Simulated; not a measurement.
# Ionisation of B: one atom, several choices of exchange strength α

How much does the choice of exchange strength α matter for taking an electron from B? Both B ([He] 2s2 2p1) and B⁺ ([He] 2s2) are run for each choice.

Program: a radial shooting solver on a logarithmic mesh, Libxc functionals. Level of theory: non-relativistic Kohn-Sham, spin-polarised, spherical densities, point nucleus; open shells are filled with parallel spins first. These are calculated values, not measurements, unless marked.

## 1. The atom as given

| Property | Result |
| --- | --- |
| element | boron (Z = 5) |
| charge | 0 |
| electrons | 5 |
| configuration | [He] 2s2 2p1 |
| ion | B⁺, [He] 2s2 |
| choices | α = 0.558; α = 0.667; α = 0.829; α = 0.953; α = 1.013 |

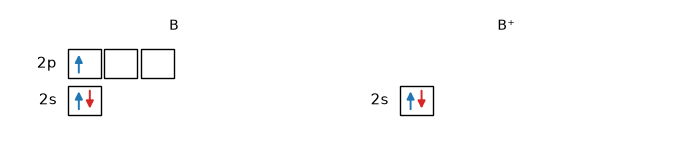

Outer shells as boxes.

## 2. α = 0.558: B

The run's settings:

```text
Z 5
configuration [He] 2s2 2p1
relativity non-relativistic
functional xalpha 0.558
spin polarised
nucleus point
```

## 3. α = 0.558: B⁺

The run's settings:

```text
Z 5
configuration [He] 2s2
relativity non-relativistic
functional xalpha 0.558
spin polarised
nucleus point
```

## 4. α = 0.667: B

The run's settings:

```text
Z 5
configuration [He] 2s2 2p1
relativity non-relativistic
functional xalpha 0.667
spin polarised
nucleus point
```

## 5. α = 0.667: B⁺

The run's settings:

```text
Z 5
configuration [He] 2s2
relativity non-relativistic
functional xalpha 0.667
spin polarised
nucleus point
```

## 6. α = 0.829: B

The run's settings:

```text
Z 5
configuration [He] 2s2 2p1
relativity non-relativistic
functional xalpha 0.829
spin polarised
nucleus point
```

## 7. α = 0.829: B⁺

The run's settings:

```text
Z 5
configuration [He] 2s2
relativity non-relativistic
functional xalpha 0.829
spin polarised
nucleus point
```

## 8. α = 0.953: B

The run's settings:

```text
Z 5
configuration [He] 2s2 2p1
relativity non-relativistic
functional xalpha 0.953
spin polarised
nucleus point
```

## 9. α = 0.953: B⁺

The run's settings:

```text
Z 5
configuration [He] 2s2
relativity non-relativistic
functional xalpha 0.953
spin polarised
nucleus point
```

## 10. α = 1.013: B

The run's settings:

```text
Z 5
configuration [He] 2s2 2p1
relativity non-relativistic
functional xalpha 1.013
spin polarised
nucleus point
```

## 11. α = 1.013: B⁺

The run's settings:

```text
Z 5
configuration [He] 2s2
relativity non-relativistic
functional xalpha 1.013
spin polarised
nucleus point
```

Q: Predict the outcome of this session. Wanted: for each run, exchange strength α; E(B); Δ-SCF; −ε(HOMO); <r> HOMO; error.

As calculated:

| exchange strength α | E(B) (hartree) | Δ-SCF (eV) | −ε(HOMO) (eV) | <r> HOMO (bohr) | error (eV) |
| --- | --- | --- | --- | --- | --- |
| α = 0.558 | -23.54131 | 6.576 | 2.457 | 2.482 | -1.72 |
| α = 0.667 | -24.06520 | 7.557 | 3.271 | 2.313 | -0.74 |
| α = 0.829 | -24.85958 | 9.133 | 4.646 | 2.116 | +0.84 |
| α = 0.953 | -25.48022 | 10.432 | 5.820 | 1.995 | +2.13 |
| α = 1.013 | -25.78444 | 11.088 | 6.425 | 1.943 | +2.79 |

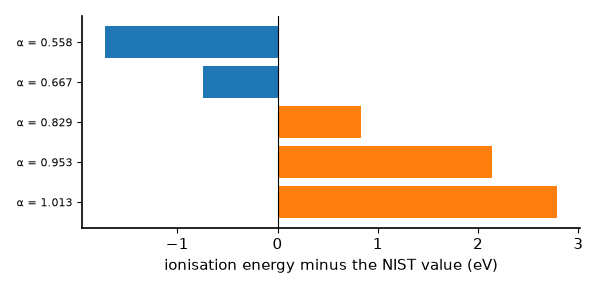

Each choice against the tabulated value.

In words: The NIST Atomic Spectra Database lists 8.298 eV (measured). The smallest miss is that of α = 0.667 (-0.74 eV), the largest that of α = 1.013 (+2.79 eV). The ionisation energies span 4.51 eV, the total energies of B 61.0 eV: most of the change in the total cancels in the difference. α = 2/3 is LDA exchange; there is no correlation term. The tabulated value is met near α = 0.74. Open shells are spherical and high-spin; term and fine-structure splittings are not resolved.

**Sources of the measured values.**

From NIST Atomic Spectra Database: ionisation energy of B 8.29802 eV.

Run times: 10 timed runs behind this took 0.06 to 0.08 s of wall time each (median 0.07 s), on one thread (processor not recorded).
